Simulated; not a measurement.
Single-point calculation of Al

Al (16 atoms in the cell), computed with DFT, PBE, plane waves, PAW, no spin polarisation.

The structure derives from an entry of the Crystallography Open Database. Figures and captions count atoms from 1; the log counts them from 0 in places.

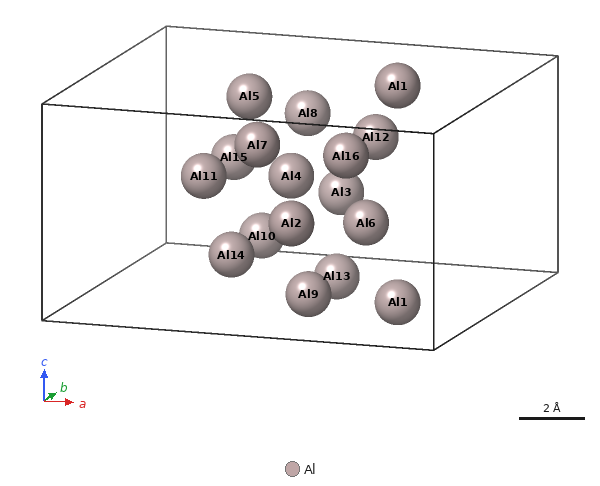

The input geometry (spheres-only view of the cell of the calculation, with the vacuum cut short, seen slightly off an axis; atoms are numbered from 1 in the order of the input). An atom can appear more than once, as a periodic image.

### The input
```yaml
crystal:
  lattice:
    - [14.8, 0.0, 0.0]
    - [0.0, 15.0, 0.0]
    - [0.0, 0.0, 6.897309984]
  atoms:
    - { symbol: Al, position: [0.716962441, 0.5, 0.0079391913] }
    - { symbol: Al, position: [0.5363352252, 0.3428212941, 0.4151758554] }
    - { symbol: Al, position: [0.5363352252, 0.6571787059, 0.4151758554] }
    - { symbol: Al, position: [0.4805859514, 0.5, 0.555014761] }
    - { symbol: Al, position: [0.3874277982, 0.5, 0.9062616399] }
    - { symbol: Al, position: [0.6468127436, 0.5, 0.3649313489] }
    - { symbol: Al, position: [0.4610403413, 0.3413873508, 0.7677986745] }
    - { symbol: Al, position: [0.4610403413, 0.6586126492, 0.7677986745] }
    - { symbol: Al, position: [0.550227325, 0.4109770836, 1.0601734541] }
    - { symbol: Al, position: [0.3815471244, 0.5959186445, 0.2194316136] }
    - { symbol: Al, position: [0.3195172436, 0.4050542668, 0.5721326183] }
    - { symbol: Al, position: [0.6354382733, 0.5936001007, 0.7148809802] }
    - { symbol: Al, position: [0.550227325, 0.5890229164, 1.0601734541] }
    - { symbol: Al, position: [0.3815471244, 0.4040813555, 0.2194316136] }
    - { symbol: Al, position: [0.3195172436, 0.5949457332, 0.5721326183] }
    - { symbol: Al, position: [0.6354382733, 0.4063998993, 0.7148809802] }
basis:
  ecutwfc: 420
kpoints:
  mp_grid: { grid: [1, 1, 8] }
hamiltonian:
  xc: pbe
scf:
  occupations: { method: gaussian, width: 0.05 }
  n_extra_bands: 2
output:
  forces: true
  eigenvalues: true
  stress: true
```

Run on 4 threads of Arm Neoverse V1, 24 GiB of memory available, shared host.

Launched with:
```bash
dft run input.yaml --threads 4 --pin off --max-ram 11264MiB --backend cpu --events-out ev --progress --plain --runs-dir out
```

### Log
```
scf.n_extra_bands = 2 over 24 filled bands (N_el = 48.0): the run solves 26 bands
Engine: dft, aarch64-unknown-linux-gnu
Pseudopotentials: kind: paw
Pseudopotential: Al, paw, valence charge 3, recommended cutoff 420 eV (normal), Al.paw
Functional definition: PBE
  parameter kappa = 0.804
  parameter beta = 0.06672455060314922
  exchange = pbe_x(kappa = kappa, mu = beta*pi^2/3)
  correlation = pbe_c(beta = beta)
Crystal: 16 atoms, lattice volume = 1531.203 Å³
Basis set: ecut = 420 eV, 29925 PW (Γ), exchange–correlation on 200×216×96 points (8 copies of the dense FFT grid, shifted against one another)
Bands: 26, of which v1, the nominal top of the filled ones, is band 24 counted from 1 (23 counted from 0)
Symmetry: 2 space group operations
Space group: Pm (ITA 6), of the structure as read, at distance tolerance 1.2e-4 Å
k-points: 5 of 8 (time reversal used)
Non-local potential: Al, projectors of the file, l = 0: 2, l = 1: 2, l = 2: 1
PAW form: soft (Blöchl's): semilocal exchange-correlation on the pseudo side does not see the compensation charge
PAW one-centre angular grid: Al, 110 points (default); XC on 64 Gauss nodes
Initial density: superposition of atomic densities (neutral atoms: chi_scale 0, normalization atom), corrected by the library's trained network
Initial wavefunctions: pseudopotential atomic-orbital guess
Functional: x = pbe(κ = 0.804, μ = 0.2195149727645171), c = pbe(β = 0.06672455060314922)
SCF iter   1: F=—  HF=-8590.303763 eV  |F-HF|=—  |Δ(HF+E_count)|=         —  Δρ=2.11e-3  dr2=2.53e-1  ethr=1.77e-3  ⟨swp⟩=8.8  Hψ=914  notcnv=0
preconditioner: auto → LDOS  [insulator: Δε(μ)=0.098 eV  Ē_g=4.154 eV  σ=0.050 eV  W_gap=0.83  n_scr=94 (ndim 8)  ℏωp=6.6 eV  f_vac=0.611  D(μ)=2.53/eV (n_scr^D=4)  ε∞_Penn≈3.5  β→1.0]
SCF iter   2: F=—  HF=-8590.292584 eV  |F-HF|=—  |Δ(HF+E_count)|=   1.12e-2  Δρ=1.49e-3  dr2=2.25e-1  ethr=5.27e-4  ⟨swp⟩=3.2  Hψ=401  notcnv=0
SCF iter   3: F=—  HF=-8590.254083 eV  |F-HF|=—  |Δ(HF+E_count)|=   3.85e-2  Δρ=3.40e-4  dr2=9.21e-3  ethr=4.69e-4  ⟨swp⟩=2.2  Hψ=232  notcnv=0
SCF iter   4: F=—  HF=-8590.253300 eV  |F-HF|=—  |Δ(HF+E_count)|=   7.84e-4  Δρ=1.07e-4  dr2=5.38e-4  ethr=1.92e-5  ⟨swp⟩=2.2  Hψ=272  notcnv=0
SCF iter   5: F=—  HF=-8590.253393 eV  |F-HF|=—  |Δ(HF+E_count)|=   9.37e-5  Δρ=3.76e-5  dr2=5.98e-5  ethr=1.12e-6  ⟨swp⟩=2.6  Hψ=299  notcnv=0
SCF iter   6: F=—  HF=-8590.253476 eV  |F-HF|=—  |Δ(HF+E_count)|=   8.27e-5  Δρ=1.26e-5  dr2=7.30e-6  ethr=1.25e-7  ⟨swp⟩=2.2  Hψ=237  notcnv=0
SCF iter   7: F=—  HF=-8590.253481 eV  |F-HF|=—  |Δ(HF+E_count)|=   4.60e-6  Δρ=4.43e-6  dr2=1.50e-6  ethr=1.52e-8  ⟨swp⟩=2.0  Hψ=232  notcnv=0
SCF iter   8: F=-8590.253481 eV  HF=-8590.253481 eV  |F-HF|=1.28e-7  |Δ(HF+E_count)|=   2.66e-7  Δρ=1.50e-6  dr2=6.14e-8  ethr=2.08e-10  ⟨swp⟩=7.8  Hψ=832  notcnv=0
SCF 1 converged in 8 iterations: F = -8590.253481 eV  dr2 = 6.14e-8
  greatest PAW one-centre occupation: 0.515 electrons in one spin orbital (limit 2), on the Al atom at site 0 (counted from 0), in its partial waves of l = 0
```

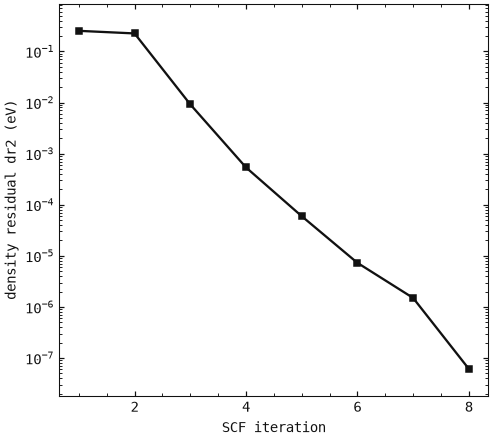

Convergence of the self-consistent field: density residual dr2 against the SCF iteration. The residual falls at every step.

```
SCF converged after 8 iterations
Free energy (F): -8590.253481 eV
Harris-Foulkes:  -8590.253481 eV  (|F-HF|=1.28e-7)
Internal energy: -8590.248416 eV  (E = F + TS)
E sigma→0 (E₀):  -8590.250948 eV
Entropy (-TS):   -0.005065 eV (-0.317 meV/atom)
Fermi energy:    -2.047539 eV
--- Per-component energies (eV) ---
  E_band       = -272.005777
  E_kinetic    = 331.847093
  E_local      = -4511.103874  (includes V_loc(G=0)·N_el)
  E_nonlocal   = 174.362269
  E_hartree    = 2113.059510
  E_xc         = -614.261549
  E_vxc        = -433.831950  (∫ρ·V_xc dr)
  E_paw        = -7478.054198  (= ΣΔE_a)
  E_vpaw       = -59.395945  (= ΣTr[D̂ρ^β])
  E_aug_tail   = -0.000033  (compensation charges beyond the density's cutoff)
  E_ewald      = 1393.902366
  E_smearing   = -0.005065  (= −TS)
  E_closure    = 0.000000  (closes the sum)
  Σ components = -8590.253481   (vs F -8590.253481, Δ=0.00e0)
--- Forces (eV/Å), atoms counted from 1 ---
  atom   1  Al    -0.00181973     0.00000000    -0.00033123
  atom   2  Al    -0.00061199     0.00239418     0.00823582
  atom   3  Al    -0.00061199    -0.00239418     0.00823582
  atom   4  Al     0.00960933    -0.00000000    -0.00399696
  atom   5  Al     0.00640207    -0.00000000     0.00491970
  atom   6  Al    -0.00126020     0.00000000     0.00173080
  atom   7  Al     0.00196822     0.00336606    -0.00584812
  atom   8  Al     0.00196822    -0.00336606    -0.00584812
  atom   9  Al    -0.00605423     0.00221668    -0.00203850
  atom  10  Al    -0.00357181     0.00358892     0.00239898
  atom  11  Al     0.00035780    -0.00542972    -0.00241059
  atom  12  Al     0.00149191     0.00067309    -0.00150985
  atom  13  Al    -0.00605423    -0.00221668    -0.00203850
  atom  14  Al    -0.00357181    -0.00358892     0.00239898
  atom  15  Al     0.00035780     0.00542972    -0.00241059
  atom  16  Al     0.00149191    -0.00067309    -0.00150985
  max |Σ_I F_I| component: 9.13e-5 eV/Å
--- Stress (GPa, compression-positive) ---
       -0.000917       0.000000       0.000942
        0.000000       0.000899      -0.000000
        0.000942      -0.000000      -0.003760
  P = ⅓ Tr σ = -0.0013 GPa (-0.013 kbar)
--- Band table (eV; the first three rows and the last of 5) ---
  k-point 0: bands = ["-11.6537", "-9.7879", "-9.7085", "-8.7727", "-8.3712", "-7.4951", "-7.1439", "-6.7214", "-6.6489", "-6.5340", "-6.4922", "-5.7995", "-4.7223", "-4.6638", "-4.2391", "-3.9508", "-3.8947", "-3.6666", "-3.4275", "-3.3397", "-2.8910", "-2.8101", "-2.2163", "-2.0875", "-1.4124", "-1.2284"]
  k-point 1: bands = ["-11.6085", "-9.7505", "-9.6676", "-9.2797", "-7.8320", "-7.5983", "-7.2642", "-7.0915", "-6.9924", "-6.1454", "-5.8093", "-5.5941", "-5.0157", "-4.8311", "-4.2431", "-4.1686", "-3.7575", "-3.4955", "-3.3687", "-3.1389", "-3.0811", "-2.3866", "-2.2306", "-2.2068", "-1.4662", "-1.3650"]
  k-point 2: bands = ["-11.4755", "-9.9009", "-9.5832", "-9.5501", "-8.1145", "-7.8267", "-7.0166", "-7.0015", "-6.8719", "-5.9205", "-5.4881", "-5.2707", "-4.9471", "-4.9363", "-4.3112", "-4.1685", "-3.8796", "-3.5499", "-3.2725", "-2.8432", "-2.7932", "-2.5598", "-2.2133", "-2.2081", "-1.7009", "-1.5248"]
  k-point 4: bands = ["-11.1099", "-10.6181", "-9.2803", "-9.2452", "-8.7786", "-8.4617", "-6.8009", "-6.7127", "-6.1677", "-5.7556", "-5.6484", "-5.1783", "-4.9704", "-4.4489", "-4.0101", "-3.7830", "-3.4496", "-3.3472", "-3.2121", "-3.1578", "-3.1012", "-3.0936", "-2.6887", "-2.5740", "-2.0143", "-1.6893"]
```

### Summary

| quantity | value |
| --- | --- |
| outcome | converged |
| electrons treated | 48 |
| free energy | −8590.2535 eV |
| Fermi energy | −2.048 eV |
| gap on the k-point mesh | 0.07 eV |
| largest force (length of the vector) | 0.010 eV/Å |
| wall time | 7 s (CPU time 26 s) |
| peak memory | 1.5 GiB |

### Remarks

Settings chosen away from the usual ones: scf.n_extra_bands set to 2.
